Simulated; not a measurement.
TlCNO: single-point calculation

The run: single-point calculation of TlCNO (Ima2, 8 atoms in the cell). Method and program: DFT r2SCAN, scalar-relativistic, plane waves, PAW, no spin polarisation.

The structure derives from a Materials Project entry. Figures and captions count atoms from 1; the log counts them from 0 in places.

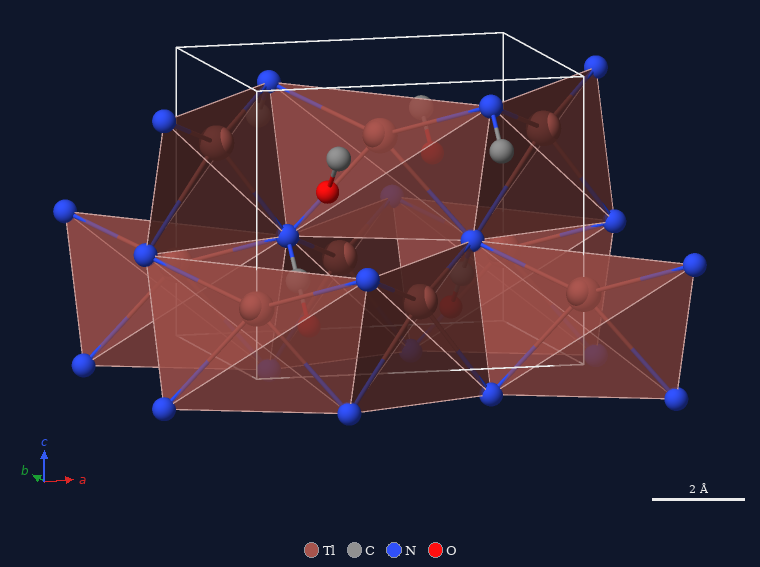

Figure 1. The structure as given in the input (polyhedral view of the cell 2 times as large as that of the calculation, set on its symmetry axes, seen slightly off an axis; polyhedra are completed across the faces of the cell). An atom can appear more than once, as a periodic image.

Summary

- outcome: converged
- space group (tolerance 0.01 Å): Ima2 (46)
- electrons treated: 56
- free energy: −25326.2413 eV
- Fermi energy: 4.892 eV
- gap on the k-point mesh: 2.84 eV
- pressure: −2.95 GPa
- largest force (length of the vector): 1.021 eV/Å
- hardware: 2 threads of Arm Neoverse N1, 98 GiB of memory available, shared host
- wall time: 1.9 min (CPU time 3.8 min)
- peak memory: 0.82 GiB

Spin–orbit coupling is left out, which matters for Tl.

Input file
```yaml
crystal:
  lattice:
    - [-3.701344, 3.166629, 3.17163]
    - [3.701344, -3.166629, 3.17163]
    - [3.701344, 3.166629, -3.17163]
  atoms:
    - { symbol: Tl, position: [0.243867, 0.243867, 0.0] }
    - { symbol: Tl, position: [0.243867, 0.743867, 0.5] }
    - { symbol: C, position: [0.749845, 0.002305, 0.24754] }
    - { symbol: C, position: [0.754765, 0.502305, 0.75246] }
    - { symbol: "N", position: [0.752495, 0.13779, 0.114705] }
    - { symbol: "N", position: [0.023085, 0.63779, 0.885295] }
    - { symbol: O, position: [0.75124, 0.866038, 0.385202] }
    - { symbol: O, position: [0.480836, 0.366038, 0.614798] }
basis:
  ecutwfc: 500
  fft_grid_basis: typed
kpoints:
  mp_grid: { grid: [6, 6, 6] }
hamiltonian:
  xc: r2scan
  pseudopotentials: { kind: paw }
scf:
  occupations: { method: gaussian, width: 0.05 }
output:
  forces: true
  stress: true
  eigenvalues: true
  bader: true
  write_density: true
  volumetric_format: npy
  elf: true
```

Run as:
```bash
dft run input.yaml --threads 2 --pin off --max-ram 4096MiB --backend cpu --events-out ev --progress --plain --runs-dir out
```

What the program printed
```
Engine: dft, aarch64-unknown-linux-gnu
Pseudopotentials: kind: paw
Pseudopotential: Tl, paw, valence charge 13, recommended cutoff 500 eV (meta_gga), Tl.paw
Pseudopotential: C, paw, valence charge 4, recommended cutoff 500 eV (meta_gga), C.paw
Pseudopotential: N, paw, valence charge 5, recommended cutoff 500 eV (meta_gga), N.paw
Pseudopotential: O, paw, valence charge 6, recommended cutoff 500 eV (meta_gga), O.paw
Functional definition: r2SCAN
  parameter k0 = 0.174
  parameter k1 = 0.065
  parameter a1 = 4.9479
  exchange = r2scan_x(k0 = k0, k1 = k1, a1 = a1)
  correlation = r2scan_c
Crystal: 8 atoms, lattice volume = 148.696 Å³
Basis set: ecut = 500 eV, 3841 PW (Γ), exchange–correlation on 180×180×180 points (64 copies of the dense FFT grid, shifted against one another)
Bands: 36, of which v1, the nominal top of the filled ones, is band 28 counted from 1 (27 counted from 0)
Symmetry: 4 space group operations
Space group: Ima2 (ITA 46), of the structure as read, at distance tolerance 5.3e-5 Å
k-points: 46 of 216 (time reversal used)
Non-local potential: Tl, projectors of the file, l = 0: 2, l = 1: 2, l = 2: 2, l = 3: 1
Non-local potential: C, projectors of the file, l = 0: 2, l = 1: 2, l = 2: 1
Non-local potential: N, projectors of the file, l = 0: 2, l = 1: 2, l = 2: 1
Non-local potential: O, projectors of the file, l = 0: 2, l = 1: 2, l = 2: 1
PAW form: soft (Blöchl's): semilocal exchange-correlation on the pseudo side does not see the compensation charge
PAW frozen core: Tl, regenerated for the run's functional (the file was generated under x = pbe(κ = 0.804, μ = 0.2195149727645171), c = pbe(β = 0.06672455060314922))
PAW frozen core: C, regenerated for the run's functional (the file was generated under x = pbe(κ = 0.804, μ = 0.2195149727645171), c = pbe(β = 0.06672455060314922))
PAW frozen core: N, regenerated for the run's functional (the file was generated under x = pbe(κ = 0.804, μ = 0.2195149727645171), c = pbe(β = 0.06672455060314922))
PAW frozen core: O, regenerated for the run's functional (the file was generated under x = pbe(κ = 0.804, μ = 0.2195149727645171), c = pbe(β = 0.06672455060314922))
PAW one-centre angular grid: Tl, 590 points (default); XC on 160 Gauss nodes
PAW one-centre angular grid: C, 302 points (default); XC on 239 of its mesh's 2573 points in the sphere
PAW one-centre angular grid: N, 302 points (default); XC on 160 Gauss nodes
PAW one-centre angular grid: O, 302 points (default); XC on 160 Gauss nodes
Initial density: superposition of atomic densities (neutral atoms: chi_scale 0, normalization atom), corrected by the library's trained network
Initial wavefunctions: pseudopotential atomic-orbital guess
Functional: x = r2scan, c = r2scan; τ floored in thin density (d = 2e-4 eV/Å³)
SCF iter   1: F=—  HF=-25326.225175 eV  |F-HF|=—  |Δ(HF+E_count)|=         —  Δρ=8.96e-3  dr2=1.07e-1  dr2_τ=8.74e-1  ethr=1.77e-3  ⟨swp⟩=6.3  Hψ=7678  notcnv=0
preconditioner: auto → Resta (q_TF=auto, 2.318 Å⁻¹)  ε∞=3.5  [insulator: Δε(μ)=2.850 eV  Ē_g=14.282 eV  σ=0.050 eV  W_gap=1.00  n_scr=26 (ndim 8)  ℏωp=22.8 eV  f_vac=0.062  D(μ)=0.00/eV (n_scr^D=0)  ε∞_Penn≈3.5]
SCF iter   2: F=—  HF=-25326.244631 eV  |F-HF|=—  |Δ(HF+E_count)|=   1.95e-2  Δρ=3.84e-3  dr2=1.05e-2  dr2_τ=3.09e-3  ethr=1.92e-4  ⟨swp⟩=2.3  Hψ=3479  notcnv=0  defer=128
SCF iter   3: F=—  HF=-25326.241526 eV  |F-HF|=—  |Δ(HF+E_count)|=   3.10e-3  Δρ=1.24e-3  dr2=1.76e-3  dr2_τ=4.41e-4  ethr=1.87e-5  ⟨swp⟩=2.0  Hψ=2751  notcnv=0  defer=128
SCF iter   4: F=—  HF=-25326.241226 eV  |F-HF|=—  |Δ(HF+E_count)|=   3.00e-4  Δρ=4.96e-4  dr2=2.23e-4  dr2_τ=2.49e-5  ethr=3.15e-6  ⟨swp⟩=2.0  Hψ=2724  notcnv=0  defer=128
SCF iter   5: F=—  HF=-25326.241233 eV  |F-HF|=—  |Δ(HF+E_count)|=   6.78e-6  Δρ=1.88e-4  dr2=3.67e-5  dr2_τ=6.68e-6  ethr=3.97e-7  ⟨swp⟩=2.0  Hψ=2785  notcnv=0  defer=128
SCF iter   6: F=—  HF=-25326.241317 eV  |F-HF|=—  |Δ(HF+E_count)|=   8.42e-5  Δρ=4.37e-5  dr2=2.86e-6  dr2_τ=2.46e-7  ethr=6.55e-8  ⟨swp⟩=2.0  Hψ=2816  notcnv=0  defer=128
SCF iter   7: F=—  HF=-25326.241318 eV  |F-HF|=—  |Δ(HF+E_count)|=   1.03e-6  Δρ=1.76e-5  dr2=4.23e-7  dr2_τ=7.00e-8  ethr=5.10e-9  ⟨swp⟩=2.0  Hψ=2816  notcnv=0  defer=128
SCF iter   8: F=-25326.241318 eV  HF=-25326.241318 eV  |F-HF|=3.82e-9  |Δ(HF+E_count)|=   3.94e-8  Δρ=5.01e-6  dr2=3.26e-8  dr2_τ=1.88e-9  ethr=1.79e-10  ⟨swp⟩=10.1  Hψ=8284  notcnv=0
SCF 1 converged in 8 iterations: F = -25326.241318 eV  dr2 = 3.26e-8
  greatest PAW one-centre occupation: 0.966 electrons in one spin orbital (limit 2), on the Tl atom at site 0 (counted from 0), in its partial waves of l = 2
```

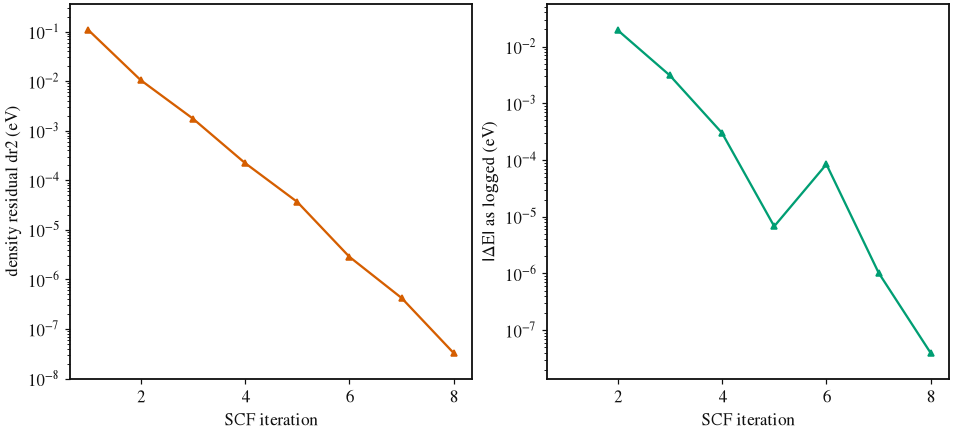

Figure 2. Convergence of the self-consistent field: density residual dr2 and size of the energy change against the SCF iteration. The residual falls at every step.

```
SCF converged after 8 iterations
Free energy (F): -25326.241318 eV
Harris-Foulkes:  -25326.241318 eV  (|F-HF|=3.82e-9)
Internal energy: -25326.241318 eV  (E = F + TS)
E sigma→0 (E₀):  -25326.241318 eV
Fermi energy:    4.891621 eV
--- Per-component energies (eV) ---
  E_band       = -283.673972
  E_kinetic    = 1445.767712
  E_local      = -3863.158336  (includes V_loc(G=0)·N_el)
  E_nonlocal   = 879.278533
  E_hartree    = 1346.038658
  E_xc         = -791.691589
  E_vxc        = -818.849812  (∫ρ·V_xc dr)
  E_paw        = -21157.010740  (= ΣΔE_a)
  E_vpaw       = -676.382006  (= ΣTr[D̂ρ^β])
  E_aug_tail   = 0.002087  (compensation charges beyond the density's cutoff)
  E_vtau       = 57.588148  (kinetic-family band-sum trace: ∫τ·v_τ [+ j·A + Jᵃ·Aᵃ] dr)
  E_ewald      = -3187.374606
  E_core_change = 1.906963  (= ΣΔE_core)
  E_smearing   = -0.000000  (= −TS)
  E_closure    = 0.000000  (closes the sum)
  Σ components = -25326.241318   (vs F -25326.241318, Δ=0.00e0)
--- Forces (eV/Å), atoms counted from 1 ---
  atom   1  Tl     0.00000000     0.00000000    -0.12146323
  atom   2  Tl     0.00000000     0.00000000    -0.12146323
  atom   3  C      0.00000000    -0.03168082     0.17426899
  atom   4  C      0.00000000     0.03168082     0.17426899
  atom   5  N      0.00000000     0.73183003    -0.71236115
  atom   6  N      0.00000000    -0.73183003    -0.71236115
  atom   7  O      0.00000000    -0.68026676     0.65952098
  atom   8  O      0.00000000     0.68026676     0.65952098
  max |Σ_I F_I| component: 6.88e-5 eV/Å
--- Stress (GPa, compression-positive) ---
       -1.304161       0.000000       0.000000
        0.000000      -3.764802       0.000000
        0.000000       0.000000      -3.778399
  P = ⅓ Tr σ = -2.9491 GPa (-29.491 kbar)
--- Band table (eV; the first three rows and the last of 46) ---
  k-point 0: bands = ["-19.0333", "-18.9590", "-14.0424", "-13.9677", "-6.9558", "-6.8687", "-6.8465", "-6.8086", "-6.8023", "-6.7535", "-6.7352", "-6.7037", "-6.6850", "-6.6491", "-4.2193", "-3.9328", "-1.9687", "-1.9387", "-1.9314", "-1.6499", "-1.3807", "-0.4313", "0.6772", "0.6879", "1.2483", "1.6977", "1.7841", "2.4361", "8.0300", "8.4503", "8.5439", "8.7662", "8.7934", "10.3255", "10.3751", "10.4867"]
  k-point 1: bands = ["-19.0296", "-18.9620", "-14.0433", "-13.9670", "-6.9365", "-6.8595", "-6.8382", "-6.7998", "-6.7967", "-6.7522", "-6.7423", "-6.7126", "-6.6927", "-6.6692", "-4.1940", "-3.9407", "-2.1270", "-1.9694", "-1.8840", "-1.7500", "-1.2006", "-0.4544", "0.1380", "0.7663", "1.5653", "1.7783", "2.1937", "2.3735", "8.0227", "8.2700", "8.4132", "8.5792", "8.9469", "10.1438", "10.5084", "10.8814"]
  k-point 2: bands = ["-19.0210", "-18.9691", "-14.0451", "-13.9657", "-6.8834", "-6.8332", "-6.8171", "-6.7880", "-6.7759", "-6.7629", "-6.7500", "-6.7395", "-6.7177", "-6.7142", "-4.1303", "-3.9634", "-2.3774", "-1.9757", "-1.9011", "-1.8366", "-0.9947", "-0.5413", "-0.2231", "0.8194", "1.7791", "1.9629", "2.3538", "2.7234", "8.0357", "8.1581", "8.2949", "8.4505", "9.1015", "9.7098", "10.4239", "10.8046"]
  k-point 45: bands = ["-19.0063", "-18.9809", "-14.0069", "-14.0026", "-6.9359", "-6.8294", "-6.8227", "-6.8035", "-6.7575", "-6.7561", "-6.7218", "-6.7136", "-6.7122", "-6.6899", "-3.9900", "-3.9831", "-2.8040", "-2.0750", "-1.9681", "-1.5058", "-1.4107", "-0.6012", "-0.4674", "0.9036", "2.2698", "2.3096", "2.4477", "3.4697", "6.4121", "8.1223", "8.2604", "9.7634", "9.8252", "10.0122", "10.2596", "10.5199"]
--- Bader charges: 8 sites ---
  site symbol  charge [e]  shift [e]
     0     Tl      0.8223     0.0000
     1     Tl      0.8223     0.0000
     2      C      1.8926     0.0108
     3      C      1.8926     0.0108
     4      N     -1.4356     0.0073
     5      N     -1.4355     0.0073
     6      O     -1.2793     0.0036
     7      O     -1.2794     0.0036
  estimated error of the sums over rays = 2.9e-4 e
```

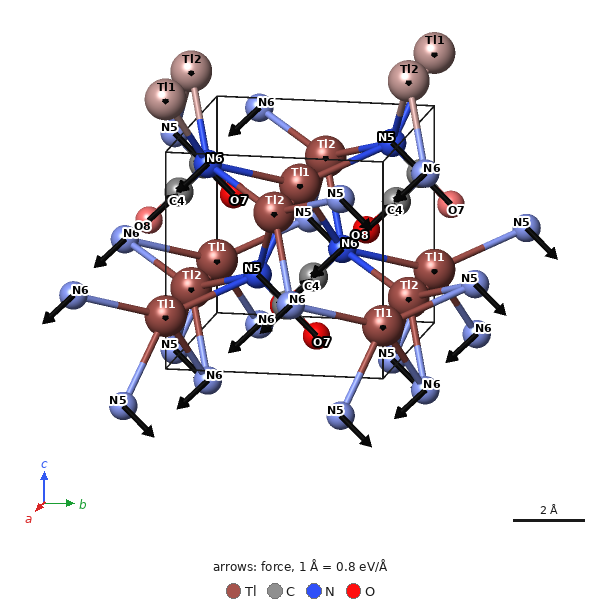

Figure 3. Forces on the atoms as black arrows (ball-and-stick view of the cell 2 times as large as that of the calculation, set on its symmetry axes, seen slightly off an axis; neighbours outside the cell are drawn fainter; atoms are numbered from 1 in the order of the input). The largest act on N5, N6 (1.02 eV/Å); O7, O8 (0.95 eV/Å). The geometry is not a stationary point of this energy.

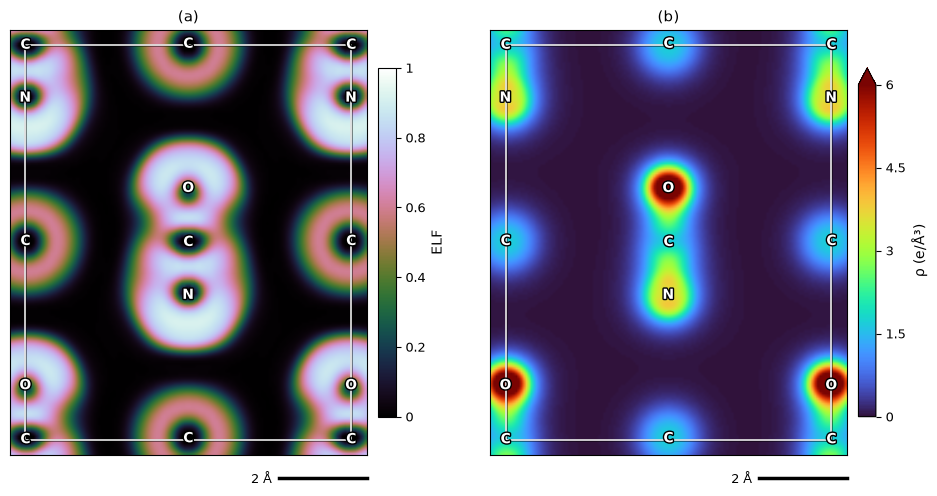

Figure 4. (a) electron localisation function; (b) valence electron density on the (011) plane of the conventional cell. The section cuts through C, N and O sites. C–N (1.20 Å): ρ at the midpoint is about 3.2 e/Å³; the ELF peaks at about 0.85 between the atoms (inside overlapping PAW spheres, so only a guide); a multiple bond by its length, whose ELF region spreads away from the axis. C–O (1.23 Å): ρ at the midpoint is about 3.2 e/Å³; the ELF peaks at about 0.85 between the atoms (inside overlapping PAW spheres, so only a guide) (a double or triple bond). Away from the nuclei the density in this plane falls to 0.01 e/Å³ at its lowest. The fields are those of the smooth PAW valence density.

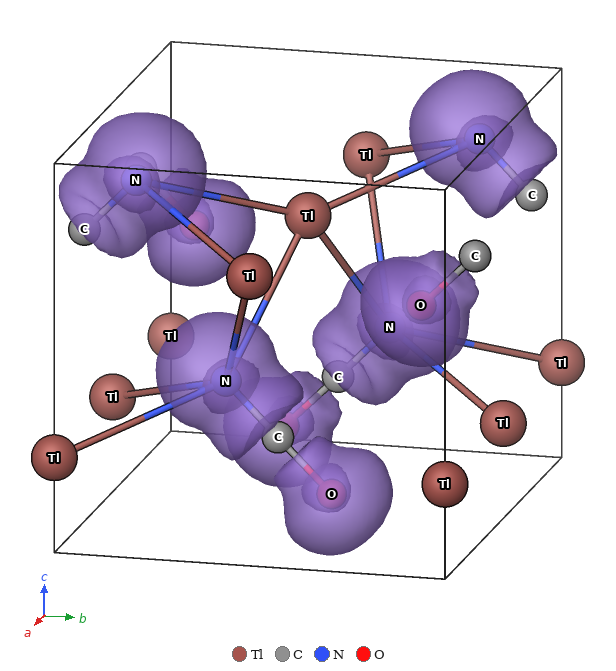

Figure 5. Isosurface of the ELF at 0.7 (purple), seen slightly off an axis. Only the valence region is drawn (cores and ρ < 0.01 e/Å³ removed). Sticks mark near contacts. The outline is the cell set on symmetry axes. Along the contacts the grid gives the following. C–N (1.20 Å): the ELF peaks at about 0.85 between the atoms (inside overlapping PAW spheres, so only a guide); a multiple bond by its length, whose ELF region spreads away from the axis. C–O (1.23 Å): the ELF peaks at about 0.85 between the atoms (inside overlapping PAW spheres, so only a guide); a double or triple bond.
